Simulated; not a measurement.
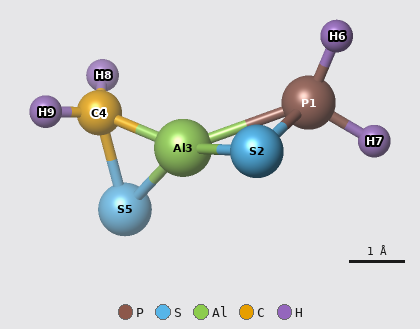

Figure 1. The input geometry (ball-and-stick view, seen at a tilt; atoms are numbered from 1 in the order of the input). Sticks mark near contacts.

# Run report: CH$_{4}$AlPS$_{2}$, molecular dynamics (part 1 of 2)

The run: molecular dynamics of CH$_{4}$AlPS$_{2}$. Method and program: RKS r2SCAN/def2-SVP.

The geometry comes from this level: PBE0-D4/def2-TZVP. Figures and captions count atoms from 1; the log counts them from 0 in places.

## The input
```yaml
crystal:
  periodic: [false, false, false]
  atoms:
    - {symbol: P, position_ang: [-1.199293, 1.203737, 1.021548]}
    - {symbol: S, position_ang: [-0.224198, 2.202311, -0.543418]}
    - {symbol: Al, position_ang: [0.165408, 0.031333, -0.651285]}
    - {symbol: C, position_ang: [1.312413, -1.485174, -0.516749]}
    - {symbol: S, position_ang: [-0.119810, -1.755021, -1.761610]}
    - {symbol: H, position_ang: [-0.825659, 1.881499, 2.202659]}
    - {symbol: H, position_ang: [-2.550503, 1.603383, 0.943923]}
    - {symbol: H, position_ang: [1.254026, -2.193773, 0.305852]}
    - {symbol: H, position_ang: [2.276117, -1.534696, -1.017919]}
basis:
  gaussian: {orbitals: def2-SVP}
hamiltonian: {xc: {name: r2SCAN}}
md: {timestep: 1 fs, n_steps: 30, ensemble: nve, temperature: 300, initial_velocities: maxwell_boltzmann, seed: 618}
```

Launched with:
```bash
dft run in.yaml --threads 4 --pin off --events-out ev --progress --plain --max-ram 10444MiB
```

## Log
```
Functional definition: r2SCAN
  name "r2SCAN"
  cite "Furness, Kaplan, Ning, Perdew & Sun, J. Phys. Chem. Lett. 11, 8208 (2020) doi:10.1021/acs.jpclett.0c02405"
  cite "Furness, Kaplan, Ning, Perdew & Sun, J. Phys. Chem. Lett. 11, 9248 (2020) doi:10.1021/acs.jpclett.0c03077"
  parent r2scan
  parameter k0 = 0.174
  parameter k1 = 0.065
  parameter a1 = 4.9479
  exchange = r2scan_x(k0 = k0, k1 = k1, a1 = a1)
  correlation = r2scan_c
1200 factors; their error is unknown
mean field evaluation 1: about -38637.1939 eV, gradient 5.0e1 eV
mean field evaluation 2: about -38615.4424 eV, gradient 8.6e1 eV
mean field evaluation 4: about -38643.7847 eV, gradient 5.8e0 eV
mean field evaluation 8: about -38643.8803 eV, gradient 2.1e-1 eV
mean field evaluation 16: about -38643.8148 eV, gradient 3.8e-4 eV
mean field -38643.81483898 eV, -1420.1340016140 hartree, gradient 8.7e-5 eV, S^2 0.000000; 0 other end points of the search recorded, 0 dependent functions left out
the calculation of the forces begins
reference -38643.81484985 eV, -1420.1340020135 hartree; 35, 35 occupied and 71, 71 virtual orbitals, 1200 factors
md step     0: t =     0.00 fs  T =   300.0 K  F+E_penalty+E_count = -38643.81483898 eV  E_kin = 0.271446 eV  conserved = -38643.54339298 eV  (29 SCF iters)
these checks for a lower state are left out or cut short: starts, cluster_reference, orbital_swaps, neighbouring_geometries, increment
1200 factors; their error is unknown
mean field -38643.80550718 eV, -1420.1336586766 hartree, gradient 1.3e-5 eV, S^2 0.000000; 0 other end points of the search recorded, 0 dependent functions left out
the calculation of the forces begins
reference -38643.80551810 eV, -1420.1336590780 hartree; 35, 35 occupied and 71, 71 virtual orbitals, 1200 factors
md step     1: t =     1.00 fs  T =   290.9 K  F+E_penalty+E_count = -38643.80550718 eV  E_kin = 0.263203 eV  conserved = -38643.54230430 eV  (31 SCF iters)
[... from here on the SCF iterations and repeated set-up lines of each step are left out, up to the last step ...]
md step     2: t =     2.00 fs  T =   245.2 K  F+E_penalty+E_count = -38643.76168398 eV  E_kin = 0.221856 eV  conserved = -38643.53982829 eV  (32 SCF iters)
md step     3: t =     3.00 fs  T =   200.9 K  F+E_penalty+E_count = -38643.71996962 eV  E_kin = 0.181742 eV  conserved = -38643.53822737 eV  (31 SCF iters)
md step     4: t =     4.00 fs  T =   184.6 K  F+E_penalty+E_count = -38643.70538402 eV  E_kin = 0.167022 eV  conserved = -38643.53836164 eV  (31 SCF iters)
md step     5: t =     5.00 fs  T =   194.1 K  F+E_penalty+E_count = -38643.71583299 eV  E_kin = 0.175647 eV  conserved = -38643.54018610 eV  (33 SCF iters)
md step     6: t =     6.00 fs  T =   200.7 K  F+E_penalty+E_count = -38643.72384002 eV  E_kin = 0.181591 eV  conserved = -38643.54224900 eV  (32 SCF iters)
md step     7: t =     7.00 fs  T =   176.8 K  F+E_penalty+E_count = -38643.70152151 eV  E_kin = 0.159964 eV  conserved = -38643.54155789 eV  (32 SCF iters)
md step     8: t =     8.00 fs  T =   138.2 K  F+E_penalty+E_count = -38643.66302402 eV  E_kin = 0.125059 eV  conserved = -38643.53796499 eV  (32 SCF iters)
md step     9: t =     9.00 fs  T =   134.8 K  F+E_penalty+E_count = -38643.65942188 eV  E_kin = 0.121951 eV  conserved = -38643.53747043 eV  (33 SCF iters)
md step    10: t =    10.00 fs  T =   172.9 K  F+E_penalty+E_count = -38643.69749706 eV  E_kin = 0.156471 eV  conserved = -38643.54102557 eV  (32 SCF iters)
md step    11: t =    11.00 fs  T =   203.9 K  F+E_penalty+E_count = -38643.72720866 eV  E_kin = 0.184525 eV  conserved = -38643.54268357 eV  (33 SCF iters)
md step    12: t =    12.00 fs  T =   198.2 K  F+E_penalty+E_count = -38643.72067636 eV  E_kin = 0.179366 eV  conserved = -38643.54131044 eV  (32 SCF iters)
md step    13: t =    13.00 fs  T =   172.4 K  F+E_penalty+E_count = -38643.69525417 eV  E_kin = 0.155966 eV  conserved = -38643.53928842 eV  (32 SCF iters)
md step    14: t =    14.00 fs  T =   158.0 K  F+E_penalty+E_count = -38643.68126367 eV  E_kin = 0.142986 eV  conserved = -38643.53827785 eV  (33 SCF iters)
md step    15: t =    15.00 fs  T =   171.6 K  F+E_penalty+E_count = -38643.69426083 eV  E_kin = 0.155270 eV  conserved = -38643.53899086 eV  (33 SCF iters)
md step    16: t =    16.00 fs  T =   201.0 K  F+E_penalty+E_count = -38643.72300093 eV  E_kin = 0.181824 eV  conserved = -38643.54117709 eV  (32 SCF iters)
md step    17: t =    17.00 fs  T =   213.1 K  F+E_penalty+E_count = -38643.73550097 eV  E_kin = 0.192823 eV  conserved = -38643.54267790 eV  (32 SCF iters)
md step    18: t =    18.00 fs  T =   191.0 K  F+E_penalty+E_count = -38643.71342129 eV  E_kin = 0.172784 eV  conserved = -38643.54063730 eV  (32 SCF iters)
md step    19: t =    19.00 fs  T =   166.8 K  F+E_penalty+E_count = -38643.68851279 eV  E_kin = 0.150920 eV  conserved = -38643.53759263 eV  (33 SCF iters)
md step    20: t =    20.00 fs  T =   180.6 K  F+E_penalty+E_count = -38643.70248067 eV  E_kin = 0.163372 eV  conserved = -38643.53910884 eV  (32 SCF iters)
md step    21: t =    21.00 fs  T =   213.4 K  F+E_penalty+E_count = -38643.73519684 eV  E_kin = 0.193071 eV  conserved = -38643.54212634 eV  (32 SCF iters)
md step    22: t =    22.00 fs  T =   221.2 K  F+E_penalty+E_count = -38643.74243251 eV  E_kin = 0.200117 eV  conserved = -38643.54231583 eV  (32 SCF iters)
md step    23: t =    23.00 fs  T =   195.9 K  F+E_penalty+E_count = -38643.71786218 eV  E_kin = 0.177249 eV  conserved = -38643.54061337 eV  (33 SCF iters)
md step    24: t =    24.00 fs  T =   162.4 K  F+E_penalty+E_count = -38643.68580539 eV  E_kin = 0.146916 eV  conserved = -38643.53888950 eV  (33 SCF iters)
md step    25: t =    25.00 fs  T =   148.3 K  F+E_penalty+E_count = -38643.67250521 eV  E_kin = 0.134144 eV  conserved = -38643.53836166 eV  (33 SCF iters)
md step    26: t =    26.00 fs  T =   161.4 K  F+E_penalty+E_count = -38643.68561145 eV  E_kin = 0.146005 eV  conserved = -38643.53960606 eV  (33 SCF iters)
md step    27: t =    27.00 fs  T =   181.1 K  F+E_penalty+E_count = -38643.70574632 eV  E_kin = 0.163892 eV  conserved = -38643.54185471 eV  (32 SCF iters)
md step    28: t =    28.00 fs  T =   174.6 K  F+E_penalty+E_count = -38643.70044981 eV  E_kin = 0.157975 eV  conserved = -38643.54247451 eV  (31 SCF iters)
md step    29: t =    29.00 fs  T =   137.1 K  F+E_penalty+E_count = -38643.66371330 eV  E_kin = 0.124039 eV  conserved = -38643.53967460 eV  (32 SCF iters)
these checks for a lower state are left out or cut short: starts, cluster_reference, orbital_swaps, neighbouring_geometries, increment
1200 factors; their error is unknown
mean field -38643.63661700 eV, -1420.1274520771 hartree, gradient 2.5e-5 eV, S^2 0.000000; 0 other end points of the search recorded, 0 dependent functions left out
the calculation of the forces begins
reference -38643.63662787 eV, -1420.1274524767 hartree; 35, 35 occupied and 71, 71 virtual orbitals, 1200 factors
1200 factors; their error is unknown
mean field evaluation 256: about -38643.6711 eV, gradient 3.2e0 eV
mean field -38643.63661700 eV, -1420.1274520771 hartree, gradient 2.4e-5 eV, S^2 0.000000; 1 other end points of the search recorded, 0 dependent functions left out
the calculation of the forces begins
reference -38643.63662787 eV, -1420.1274524767 hartree; 35, 35 occupied and 71, 71 virtual orbitals, 1200 factors
md step    30: t =    30.00 fs  T =   109.7 K  F+E_penalty+E_count = -38643.63661700 eV  E_kin = 0.099248 eV  conserved = -38643.53736875 eV  (32 SCF iters)
```

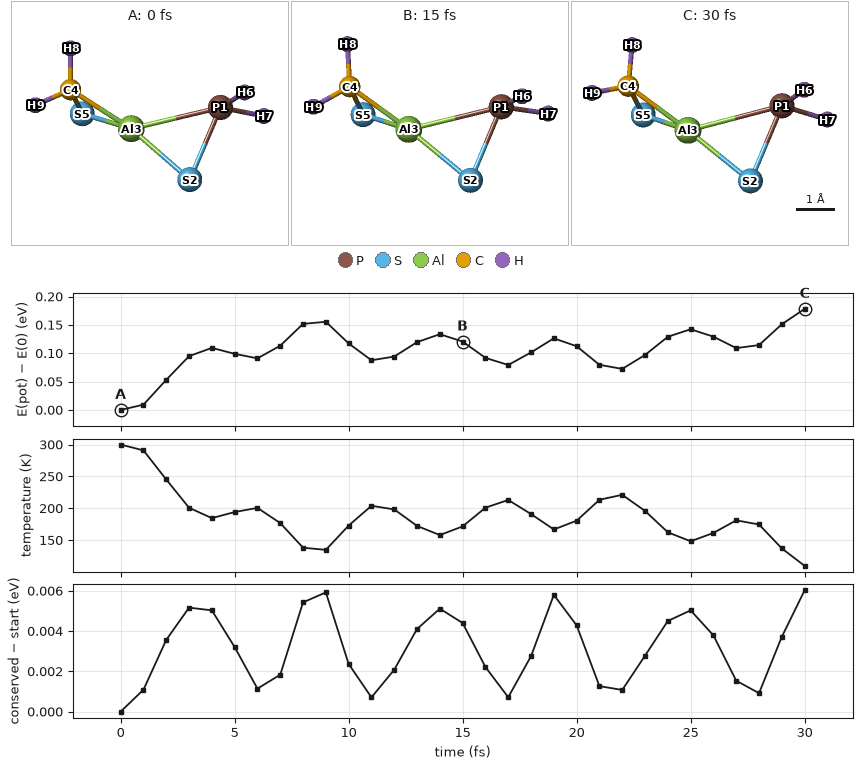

Figure 2. Frames of the molecular dynamics (ball-and-stick, seen at a tilt) above the curves, on which the letters mark them. The trajectory kept here has 31 frames over 30 fs. The temperature starts at 300 K, ranges from 110 to 300 K and averages 177 K over the second half. The potential energy ends 0.178 eV above its first value. The conserved quantity stays within 0.006 eV. After an unweighted best fit of the last frame on the first, the root-mean-square displacement is 0.12 Å, and H9 has moved furthest (0.20 Å).

```
Total energy: -38643.63662787 eV, -1420.1274524767 hartree
Atom 0 at    -1.231241     1.200486     1.075521 Å, force    -0.257064    -0.153409    -0.822095 eV/Å
Atom 1 at    -0.271083     2.206793    -0.586624 Å, force     0.198862    -0.256438     0.456854 eV/Å
Atom 2 at     0.293909     0.056930    -0.668422 Å, force    -0.057003    -0.587547    -0.166064 eV/Å
Atom 3 at     1.338294    -1.586519    -0.468851 Å, force    -2.099557     1.029632     0.514864 eV/Å
Atom 4 at    -0.158837    -1.732878    -1.784768 Å, force     0.685675     0.132385     0.411100 eV/Å
Atom 5 at    -0.818411     1.833409     2.259913 Å, force     0.184985     0.428798     0.242448 eV/Å
Atom 6 at    -2.541864     1.767844     0.961124 Å, force     0.177332    -0.209171     0.161157 eV/Å
Atom 7 at     1.177627    -2.255536     0.370061 Å, force    -0.482570    -0.249523     0.486960 eV/Å
Atom 8 at     2.302784    -1.813816    -0.816321 Å, force     1.649341    -0.134726    -1.285224 eV/Å
Dipole moment:    -0.122698     0.530771     0.709827 e Å
```

## Trajectory as extended XYZ (Å, eV, eV/Å), 31 frames, from step=0 to step=30
```
9
Properties=species:S:1:pos:R:3:forces:R:3 step=0 time_fs=0.0 energy=-38643.81484 temperature=300.0
P    -1.1993    1.2037    1.0215   -0.0660  -0.3531   0.1841
S    -0.2242    2.2023   -0.5434    0.1774   0.3926  -0.3236
Al    0.1654    0.0313   -0.6513   -0.0020   0.1011   0.0197
C     1.3124   -1.4852   -0.5167   -0.0286   0.2519   0.1130
S    -0.1198   -1.7550   -1.7616   -0.2868  -0.2378  -0.3415
H    -0.8257    1.8815    2.2027    0.0400   0.1089   0.2020
H    -2.5505    1.6034    0.9439   -0.2211   0.0692   0.0079
H     1.2540   -2.1938    0.3059    0.0155  -0.2797   0.3022
H     2.2761   -1.5347   -1.0179    0.3717  -0.0531  -0.1639
9
Properties=species:S:1:pos:R:3:forces:R:3 step=1 time_fs=1.0 energy=-38643.80551 temperature=290.9
P    -1.2005    1.2036    1.0221   -0.2661  -0.3420   0.0827
S    -0.2263    2.2030   -0.5438    0.1783   0.3154  -0.3465
Al    0.1710    0.0288   -0.6532   -0.0895   0.3153   0.0691
C     1.3059   -1.4859   -0.5123    1.1629  -0.1312  -0.2939
S    -0.1202   -1.7524   -1.7611   -0.3386  -0.3087  -0.3686
H    -0.8147    1.8904    2.1864    0.0675   0.1555   0.3385
H    -2.5613    1.6089    0.9613   -0.0175   0.0138  -0.0102
H     1.2763   -2.2166    0.3006   -0.0845  -0.1159   0.1834
H     2.2972   -1.5536   -1.0355   -0.6124   0.0977   0.3455
9
Properties=species:S:1:pos:R:3:forces:R:3 step=2 time_fs=2.0 energy=-38643.76168 temperature=245.2
P    -1.2017    1.2035    1.0227   -0.4376  -0.2891   0.0555
S    -0.2283    2.2038   -0.5443    0.1765   0.2383  -0.3664
Al    0.1765    0.0264   -0.6552   -0.1713   0.5196   0.1157
C     1.3003   -1.4868   -0.5081    1.9800  -0.5804  -0.4532
S    -0.1206   -1.7498   -1.7607   -0.3819  -0.3747  -0.3926
H    -0.8032    1.9008    2.1734    0.0715   0.1614   0.4016
H    -2.5723    1.6146    0.9786    0.1823  -0.0402  -0.0315
H     1.2979   -2.2405    0.2970   -0.1848   0.1246  -0.0048
H     2.3124   -1.5716   -1.0498   -1.2347   0.2406   0.6757
9
Properties=species:S:1:pos:R:3:forces:R:3 step=3 time_fs=3.0 energy=-38643.71997 temperature=200.9
P    -1.2031    1.2032    1.0233   -0.5362  -0.1964   0.1135
S    -0.2303    2.2047   -0.5449    0.1716   0.1633  -0.3829
Al    0.1819    0.0242   -0.6571   -0.2420   0.7001   0.1606
C     1.2963   -1.4881   -0.5043    2.3956  -0.9843  -0.4297
S    -0.1212   -1.7474   -1.7604   -0.4164  -0.4335  -0.4145
H    -0.7909    1.9127    2.1643    0.0455   0.1169   0.3807
H    -2.5816    1.6198    0.9956    0.3407  -0.0817  -0.0568
H     1.3176   -2.2633    0.2935   -0.2898   0.3626  -0.1721
H     2.3158   -1.5873   -1.0577   -1.4689   0.3531   0.8012
9
Properties=species:S:1:pos:R:3:forces:R:3 step=4 time_fs=4.0 energy=-38643.70538 temperature=184.6
P    -1.2047    1.2028    1.0240   -0.5406  -0.0767   0.2417
S    -0.2322    2.2056   -0.5456    0.1635   0.0918  -0.3955
Al    0.1873    0.0223   -0.6589   -0.2970   0.8454   0.2043
C     1.2943   -1.4902   -0.5009    2.4272  -1.2481  -0.2992
S    -0.1219   -1.7451   -1.7603   -0.4424  -0.4837  -0.4340
H    -0.7783    1.9258    2.1588   -0.0077   0.0275   0.2892
H    -2.5876    1.6243    1.0121    0.4334  -0.1036  -0.0851
H     1.3346   -2.2825    0.2883   -0.3929   0.5250  -0.2501
H     2.3051   -1.5997   -1.0578   -1.3434   0.4223   0.7287
9
Properties=species:S:1:pos:R:3:forces:R:3 step=5 time_fs=5.0 energy=-38643.71583 temperature=194.1
P    -1.2064    1.2025    1.0247   -0.4505   0.0482   0.4064
S    -0.2341    2.2065   -0.5464    0.1528   0.0249  -0.4037
Al    0.1925    0.0206   -0.6607   -0.3330   0.9494   0.2468
C     1.2942   -1.4933   -0.4976    2.0595  -1.3111  -0.0875
S    -0.1228   -1.7430   -1.7603   -0.4590  -0.5247  -0.4496
H    -0.7657    1.9391    2.1561   -0.0775  -0.0888   0.1579
H    -2.5894    1.6278    1.0277    0.4488  -0.1024  -0.1144
H     1.3478   -2.2968    0.2807   -0.4816   0.5677  -0.2080
H     2.2816   -1.6079   -1.0510   -0.8594   0.4368   0.4521
9
Properties=species:S:1:pos:R:3:forces:R:3 step=6 time_fs=6.0 energy=-38643.72384 temperature=200.7
P    -1.2083    1.2021    1.0255   -0.2797   0.1540   0.5687
S    -0.2360    2.2075   -0.5473    0.1401  -0.0370  -0.4070
Al    0.1977    0.0193   -0.6624   -0.3500   1.0127   0.2872
C     1.2957   -1.4975   -0.4945    1.2823  -1.1532   0.2100
S    -0.1238   -1.7410   -1.7604   -0.4643  -0.5565  -0.4584
H    -0.7538    1.9516    2.1549   -0.1494  -0.2084   0.0229
H    -2.5870    1.6303    1.0422    0.3859  -0.0780  -0.1424
H     1.3564   -2.3056    0.2710   -0.5428   0.4774  -0.0496
H     2.2498   -1.6120   -1.0399   -0.0220   0.3889  -0.0314
9
Properties=species:S:1:pos:R:3:forces:R:3 step=7 time_fs=7.0 energy=-38643.70152 temperature=176.8
P    -1.2102    1.2018    1.0266   -0.0517   0.2212   0.6959
S    -0.2378    2.2084   -0.5484    0.1269  -0.0939  -0.4051
Al    0.2027    0.0184   -0.6640   -0.3519   1.0426   0.3236
C     1.2983   -1.5026   -0.4911    0.2372  -0.8136   0.5433
S    -0.1249   -1.7392   -1.7606   -0.4583  -0.5790  -0.4580
H    -0.7434    1.9621    2.1539   -0.2097  -0.3095  -0.0859
H    -2.5808    1.6321    1.0554    0.2534  -0.0329  -0.1667
H     1.3598   -2.3098    0.2610   -0.5656   0.2729   0.1918
H     2.2179   -1.6124   -1.0290    1.0199   0.2922  -0.6389
9
Properties=species:S:1:pos:R:3:forces:R:3 step=8 time_fs=8.0 energy=-38643.66302 temperature=138.2
P    -1.2122    1.2016    1.0278    0.2025   0.2391   0.7661
S    -0.2395    2.2093   -0.5496    0.1143  -0.1456  -0.3975
Al    0.2076    0.0178   -0.6654   -0.3466   1.0503   0.3537
C     1.3011   -1.5083   -0.4874   -0.6352  -0.4084   0.7144
S    -0.1262   -1.7375   -1.7610   -0.4444  -0.5923  -0.4483
H    -0.7349    1.9696    2.1520   -0.2481  -0.3759  -0.1485
H    -2.5723    1.6335    1.0670    0.0710   0.0269  -0.1857
H     1.3578   -2.3115    0.2527   -0.5442   0.0094   0.4527
H     2.1957   -1.6100   -1.0243    1.8306   0.1966  -1.1068
9
Properties=species:S:1:pos:R:3:forces:R:3 step=9 time_fs=9.0 energy=-38643.65942 temperature=134.8
P    -1.2141    1.2014    1.0293    0.4435   0.2079   0.7686
S    -0.2412    2.2102   -0.5509    0.1039  -0.1920  -0.3841
Al    0.2124    0.0176   -0.6667   -0.3415   1.0451   0.3758
C     1.3033   -1.5144   -0.4830   -0.8028  -0.0877   0.4766
S    -0.1275   -1.7360   -1.7616   -0.4268  -0.5960  -0.4309
H    -0.7289    1.9735    2.1488   -0.2583  -0.3982  -0.1550
H    -2.5630    1.6352    1.0768   -0.1291   0.0916  -0.1988
H     1.3505   -2.3130    0.2488   -0.4802  -0.2233   0.6459
H     2.1910   -1.6057   -1.0302    1.8914   0.1525  -1.0981
```

Timing: the run behind this (9 atoms in its input) took 94 s (wall time) on 4 threads of Arm Neoverse V1. The host was shared, so the time is rough. The program was a development build.
